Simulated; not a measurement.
# Vibrational spectrum of crystalline YSn₃

YSn₃ in the cubic space group Pm3̄m, with a = 4.649 Å. Frequencies computed with PBEsol by linear response on a 3 × 3 × 3 mesh of wavevectors (a plane-wave cutoff of 420 eV and 9 × 9 × 9 k-points), at the computed lattice constants. The density of states beside it is slightly smoothed. Dots mark the points of the path between which the lines are smooth curves.

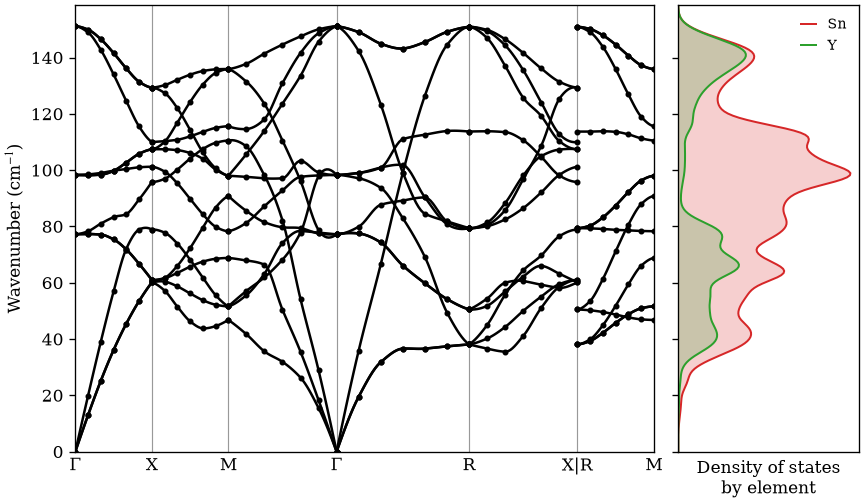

## Exercises

1. Which of the acoustic branches coincide along a line from Γ?
2. How many atoms does the primitive cell hold, judging by the number of branches?
3. What is the highest frequency on the path, in cm⁻¹ and in THz?
4. What do the slopes of the acoustic branches at Γ tell?

## Answers

1. Along Γ–X, for example, the two lowest branches coincide: they are the transverse acoustic pair, which reaches 60.1 cm⁻¹ at X.
2. Four: there are 12 branches, three for each atom.
3. 151 cm⁻¹, which is 4.53 THz.
4. The slopes of the acoustic branches next to Γ give speeds of sound towards X of 2.2 km/s for the two transverse waves and 3.3 km/s for the longitudinal one.

Measured cost: 35 s on 1 × NVIDIA GB200 (shared by up to 2 runs) with 16 threads of Arm Neoverse V2, shared host (DFPT phonons and electron-phonon coupling, PBEsol, YSn3, 4 atoms, k-mesh 9×9×9, cutoff 420 eV, q-mesh 3×3×3, dense mesh 12×12×12).
